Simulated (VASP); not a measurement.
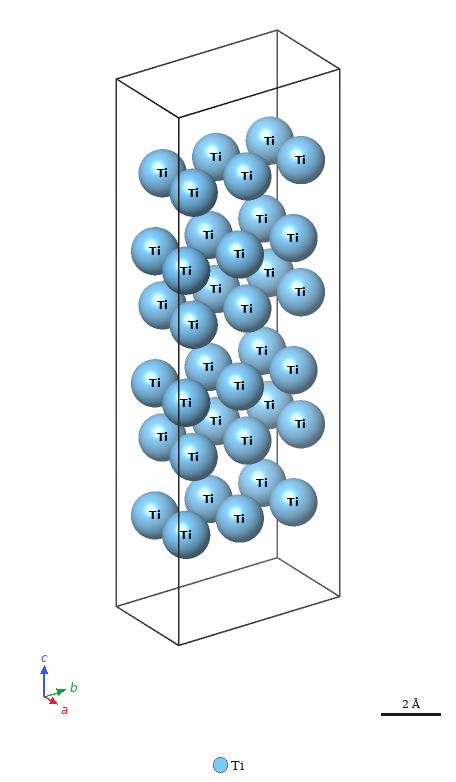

*The structure (spheres-only view of the 2 × 3 repeat of the cell, with the vacuum cut short, seen slightly off an axis).*

## Run report: Ti, single-point calculation (part 1 of 2)

- system: Ti (slab, 6 atoms in the cell)
- method: Kohn-Sham DFT of a periodic cell, PBE, VASP PAW PBE potentials, recommended, no spin polarisation (VASP 6.6.1)

The structure derives from an entry of the Crystallography Open Database. It belongs to a series of runs on one base structure; here: scf = ALGO=Normal IMIX=4 AMIX=0.2 BMIX=0.3 MAXMIX=-45 NELMDL=-5 EDIFF=1e-06 NELM=80 empty=6; the (0 0 1) slab of Ti, cut from the database cell, not relaxed.

OSZICAR
```
N       E                     dE             d eps       ncg     rms          rms(c)
DAV:   1     0.938957905294E+03    0.93896E+03   -0.39904E+04   644   0.188E+03
DAV:   2     0.812298323512E+02   -0.85773E+03   -0.84980E+03   596   0.582E+02
DAV:   3    -0.284383975639E+02   -0.10967E+03   -0.10762E+03   938   0.179E+02
DAV:   4    -0.508102034329E+02   -0.22372E+02   -0.22151E+02   848   0.658E+01
DAV:   5    -0.532762740755E+02   -0.24661E+01   -0.24605E+01   944   0.194E+01    0.205E+01
DAV:   6    -0.125643594116E+03   -0.72367E+02   -0.69536E+02   952   0.103E+02    0.475E+01
DAV:   7    -0.369164203983E+02    0.88727E+02   -0.47427E+02   856   0.541E+01    0.955E+00
DAV:   8    -0.572029792967E+02   -0.20287E+02   -0.20042E+02   864   0.383E+01    0.242E+01
DAV:   9    -0.464419579939E+02    0.10761E+02   -0.56871E+01   848   0.252E+01    0.104E+01
DAV:  10    -0.455379098980E+02    0.90405E+00   -0.60775E+00   864   0.106E+01    0.732E+00
DAV:  11    -0.453438423389E+02    0.19407E+00   -0.90871E-01   816   0.536E+00    0.605E+00
DAV:  12    -0.453219059460E+02    0.21936E-01   -0.47278E-01   872   0.242E+00    0.587E+00
DAV:  13    -0.453338009042E+02   -0.11895E-01   -0.30658E+00   836   0.107E+01    0.397E+00
DAV:  14    -0.450175057141E+02    0.31630E+00   -0.14109E+00   856   0.502E+00    0.173E+00
DAV:  15    -0.450033576193E+02    0.14148E-01   -0.25873E-01   928   0.293E+00    0.988E-01
DAV:  16    -0.449925624490E+02    0.10795E-01   -0.96759E-02   824   0.147E+00    0.389E-01
DAV:  17    -0.449930166160E+02   -0.45417E-03   -0.15236E-02   816   0.940E-01    0.326E-01
DAV:  18    -0.449928070286E+02    0.20959E-03   -0.15147E-02   840   0.562E-01    0.249E-01
DAV:  19    -0.449928048896E+02    0.21390E-05   -0.27660E-03   816   0.527E-01    0.925E-02
DAV:  20    -0.449926918490E+02    0.11304E-03   -0.92578E-04   824   0.195E-01    0.569E-02
DAV:  21    -0.449927136012E+02   -0.21752E-04   -0.13460E-04   840   0.720E-02    0.435E-02
DAV:  22    -0.449927116390E+02    0.19622E-05   -0.25686E-04   744   0.927E-02    0.294E-02
DAV:  23    -0.449927180818E+02   -0.64428E-05   -0.76957E-05   768   0.364E-02    0.191E-02
DAV:  24    -0.449927356915E+02   -0.17610E-04   -0.78820E-05   760   0.377E-02    0.196E-02
DAV:  25    -0.449927376190E+02   -0.19274E-05   -0.49585E-05   592   0.245E-02    0.600E-03
DAV:  26    -0.449927409799E+02   -0.33610E-05   -0.23619E-05   488   0.723E-03    0.392E-03
DAV:  27    -0.449927432250E+02   -0.22450E-05   -0.15941E-05   464   0.631E-03    0.231E-03
DAV:  28    -0.449927461183E+02   -0.28934E-05   -0.11399E-05   520   0.804E-03    0.202E-03
DAV:  29    -0.449927477130E+02   -0.15947E-05   -0.64473E-06   408   0.528E-03    0.749E-04
DAV:  30    -0.449927480740E+02   -0.36096E-06   -0.39366E-06   384   0.226E-03
   1 F= -.44992748E+02 E0= -.44983601E+02  d E =-.182951E-01
```

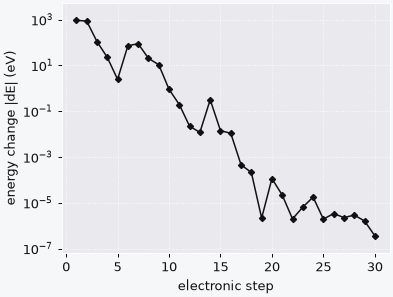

*Convergence of the self-consistent field: energy change |dE| against the electronic step.*

It takes 30 electronic steps. The density is held fixed in the first few steps, and dE rises again when its update begins.

Parts of OUTCAR
```
SYSTEM = Ti
   PREC = Accurate
   ENCUT = 520
   EDIFF = 1E-6
   ISMEAR = 0
   LREAL = .False.
   LASPH = .True.
   NELM = 80
   ISIF = 2
   GGA = PE
   IMIX = 4
   AMIX = 0.2
   NELMDL = -5

 Found      7 irreducible k-points:

 Following reciprocal coordinates:
            Coordinates               Weight
  0.000000  0.000000  0.000000      1.000000
  0.166667 -0.000000  0.000000      6.000000
  0.333333 -0.000000  0.000000      6.000000
  0.500000  0.000000  0.000000      3.000000
  0.166667  0.166667  0.000000      6.000000
  0.333333  0.166667  0.000000     12.000000
   k-points           NKPTS =      7   k-points in BZ     NKDIM =      7   number of bands    NBANDS=     42
   number of dos      NEDOS =    301   number of ions     NIONS =      6
   total plane-waves  NPLWV = 115200
   dimension x,y,z NGX =    24 NGY =   24 NGZ =  200
   dimension x,y,z NGXF=    48 NGYF=   48 NGZF=  400
   ions per type =               6
   NGX,Y,Z   is equivalent  to a cutoff of  13.53, 13.53, 12.45 a.u.
   NGXF,Y,Z  is equivalent  to a cutoff of  27.05, 27.05, 24.89 a.u.
 SYSTEM =  Ti
   PREC   = accura    normal or accurate (medium, high low for compatibility)
   ISTART =      0    job   : 0-new  1-cont  2-samecut
   ICHARG =      2    charge: 1-file 2-atom 10-const
   ISPIN  =      1    spin polarized calculation?
   LNONCOLLINEAR =      F non collinear calculations
   LSORBIT =      F    spin-orbit coupling
   LASPH  =      T    aspherical Exc in radial PAW
   ENCUT  =  520.0 eV  38.22 Ry    6.18 a.u.   5.49  5.49 49.67*2*pi/ulx,y,z
   NELM   =     80;   NELMIN=  2; NELMDL= -5     # of ELM steps
   EDIFF  = 0.1E-05   stopping-criterion for ELM
   LREAL  =      F    real-space projection
   EDIFFG = 0.1E-04   stopping-criterion for IOM
   NSW    =      0    number of steps for IOM
   IBRION =     -1    ionic relax: 0-MD 1-quasi-New 2-CG
   NFREE  =      0    steps in history (QN), initial steepest desc. (CG)
   ISIF   =      2    stress and relaxation
   ISYM   =      2    0-nonsym 1-usesym 2-fastsym
   POTIM  = 0.5000    time-step for ionic-motion
   TEBEG  =    0.0;   TEEND  =   0.0 temperature during run
   PSTRESS=    0.0 pullay stress
   NELECT =      72.0000    total number of electrons
   NUPDOWN=      -1.0000    fix difference up-down
   EMIN   =  10.00;   EMAX   =-10.00  energy-range for DOS
   EFERMI =   0.00;   METHOD = LEGACY
   ISMEAR =     0;   SIGMA  =   0.05  broadening in eV -4-tet -1-fermi 0-gaus
   EFERMI_NEDOS =   21; number of points for ismear=-14 and -15
   IALGO  =     38    algorithm
   IMIX   =      4    mixing-type and parameters
     AMIX     =   0.20;   BMIX     =  0.30
     AMIX_MAG =   0.80;   BMIX_MAG =  0.30
  volume/ion in A,a.u.               =      33.56       226.45
  Fermi-wavevector in a.u.,A,eV,Ry     =   1.162008  2.195877 18.371450  1.350263
  Thomas-Fermi vector in A             =   2.298574
   LORBIT       =      0    0 simple, 1 ext, 2 COOP (PROOUT), +10 PAW based schemes
   GGA     = PE    functional components
   LHFCALC =     F    Hartree Fock is set to
   AEXX    =    0.0000 exact exchange contribution
   IVDW    =     0    specifies the selected vdW correction
   LEPSILON=     F    determine dielectric tensor
   LRPA    =     F    only Hartree local field effects (RPA)
 non-spin polarized calculation
 Gauss-broadening in eV      SIGMA  =   0.05
  energy-cutoff  :      520.00
  volume of cell :      201.34
 maximum number of plane-waves:      5535
 NGX is ok and might be reduce to    24
   NGX = 11   NGY = 11   NGZ = 99

 number of electron      72.0000002 magnetization

 dipolmoment           0.000000      0.000000      0.000000 electrons x Angstroem

 Free energy of the ion-electron system (eV)
  ---------------------------------------------------
  ext. energy  EPLUGINS =         0.00000000
  ---------------------------------------------------
  free energy    TOTEN  =       -44.99274807 eV

  energy without entropy =      -44.97445296  energy(sigma->0) =      -44.98360051

 E-fermi :   2.3072     XC(G=0):  -6.7930     alpha+bet : -8.3713

 val. band max:        2.2625549859   @ k =   0.3333   0.1667   0.0000
 cond. band min:       2.3151820386   @ k =   0.3333  -0.0000   0.0000
 fundamental gap:      0.0526270527
 Fermi energy:         2.3071937541

 k-point     1 :       0.0000    0.0000    0.0000
  band No.  band energies     occupation
      1     -54.6917      2.00000
      2     -54.6916      2.00000
      3     -54.5740      2.00000
      4     -54.5227      2.00000
      5     -54.4681      2.00000
      6     -54.4561      2.00000
      7     -31.1333      2.00000
      8     -31.0839      2.00000
      9     -30.9957      2.00000
     10     -30.8054      2.00000
     11     -30.6608      2.00000
     12     -30.6608      2.00000
     13     -30.6608      2.00000
     14     -30.6608      2.00000
     15     -30.6042      2.00000
     16     -30.5339      2.00000
     17     -30.5339      2.00000
     18     -30.5093      2.00000
     19     -30.4978      2.00000
     20     -30.4978      2.00000
     21     -30.4615      2.00000
     22     -30.4615      2.00000
     23     -30.4503      2.00000
     24     -30.4503      2.00000
     25      -3.6741      2.00000
     26      -3.1330      2.00000
     27      -2.3925      2.00000
     28      -1.5336      2.00000
     29      -0.7975      2.00000
     30      -0.4213      2.00000
     31       2.2033      1.99671
     32       2.2276      1.97562
     33       2.4847      0.00000
     34       2.5886      0.00000
     35       2.8551      0.00000
     36       2.9115      0.00000
     37       2.9496      0.00000
     38       2.9497      0.00000
     39       2.9642      0.00000
     40       2.9644      0.00000
     41       3.0591      0.00000
     42       3.0781      0.00000

 k-point     2 :       0.1667   -0.0000    0.0000
  band No.  band energies     occupation
      1     -54.6739      2.00000
      2     -54.6739      2.00000
      3     -54.5520      2.00000
      4     -54.5055      2.00000
      5     -54.4539      2.00000
      6     -54.4446      2.00000
      7     -31.0871      2.00000
      8     -31.0551      2.00000
      9     -30.9851      2.00000
     10     -30.8362      2.00000
     11     -30.7811      2.00000
     12     -30.7620      2.00000
     13     -30.6879      2.00000
     14     -30.6879      2.00000
     15     -30.6579      2.00000
     16     -30.6305      2.00000
     17     -30.5701      2.00000
     18     -30.5672      2.00000
     19     -30.5614      2.00000
     20     -30.5315      2.00000
     21     -30.5251      2.00000
     22     -30.5104      2.00000
     23     -30.4834      2.00000
     24     -30.4681      2.00000
     25      -2.9403      2.00000
     26      -2.4274      2.00000
     27      -1.7233      2.00000
     28      -0.8920      2.00000
     29      -0.1728      2.00000
     30       0.1587      2.00000
     31       1.7631      2.00000
     32       1.8567      2.00000
     33       2.0942      2.00000
     34       2.1634      1.99995
     35       2.3162      0.79933
     36       2.4481      0.00007
     37       2.4781      0.00000
     38       2.6417      0.00000
     39       2.8740      0.00000
     40       2.9415      0.00000
     41       3.2124      0.00000
     42       3.3000      0.00000
```

Timing: the PBE single point behind this (6 atoms in its input) took 1.7 min on one MPI rank of Intel Xeon Platinum 8488C (Sapphire Rapids). Launch command: `mpirun -np 1 vasp_std > vasp.out`. The host was shared with other jobs.
